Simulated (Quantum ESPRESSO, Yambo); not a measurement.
Two runs on NaF (Villiaumite).

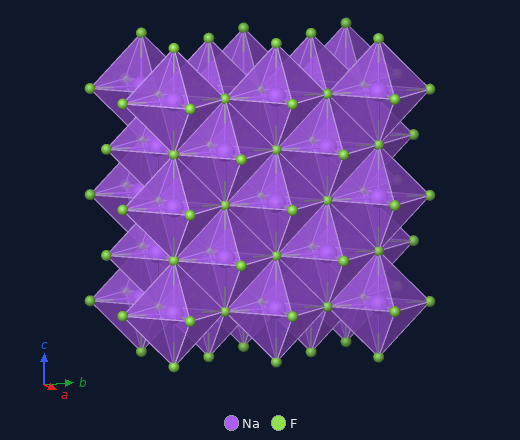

The structure (sodium purple, fluorine green). 1×2×2 conventional cells are drawn. Some periodic images of atoms are drawn too.

The database entry behind the starting cell differs from later determinations by our own check (0.1 to 0.3 % short, probably kX units), so it need not match the best structure at ambient conditions.

Symmetry: Fm-3m, No. 225, cubic system. The conventional cell has a = 4.620 Å, b = 4.620 Å, c = 4.620 Å, α = 90.00°, β = 90.00°, γ = 90.00°. Na has 6 F at 2.31 Å nearest. F has 6 Na at 2.31 Å nearest. Farther neighbours and most contacts between anions are not listed.

```xyz
2
Lattice="0.0000 2.3100 2.3100 2.3100 0.0000 2.3100 2.3100 2.3100 0.0000" Properties=species:S:1:pos:R:3 pbc="T T T"
Na    0.0000    0.0000    0.0000
F     2.3100    2.3100    2.3100
```

The cell and positions come from the Crystallography Open Database and are kept as given unless a step says otherwise.

The first (Yambo, G0W0 on PBE, norm-conserving files, 6×6×6 mesh, 126 bands, screening to 231.3 eV, Godby-Needs plasmon pole) moved the gap on the mesh from 6.39 eV to 10.51 eV.

**Question.** What gap does the second give (Yambo, one-shot Hartree-Fock on PBE, norm-conserving files, 6×6×6 mesh, 126 bands, static)?

18.19 eV, that is +7.67 eV from the first. Without screening, exchange opens the gap far too much.

Wall times in the study that this comes from, which may hold more runs than are used here (NaF, 2 atoms, cutoff 76 Ry), all on 4 MPI ranks of Arm Neoverse V2, shared host:

| program | run | level | k-mesh | bands | wall time |
| --- | --- | --- | --- | --- | --- |
| Quantum ESPRESSO's pw.x | SCF | PBE | 8×8×8 | – | 3 s |
| Quantum ESPRESSO's pw.x | states at fixed density | PBE | 6×6×6 | 298 | 27 s |

Each time is that of one step. Some steps read the files of earlier runs, which need not all be listed here.

[Paths, hosts, dates, memory and timing lines, banners, echoed tables and standing remarks are left out of the program output.]

[Logs are printed without paths, hosts, clocks, repeated set-up lines and the standing remarks that a program may print on its own settings, such as how far it seeks lower states.]

[Runs of the session that timed out or met a known fault of the program may be left out.]

[Hosts, paths, dates, database ids (printed as entryN), source tags and the programs' standing remarks are cut or masked in the printed files.]

[This study's Quantum ESPRESSO runs used version 7.5.]
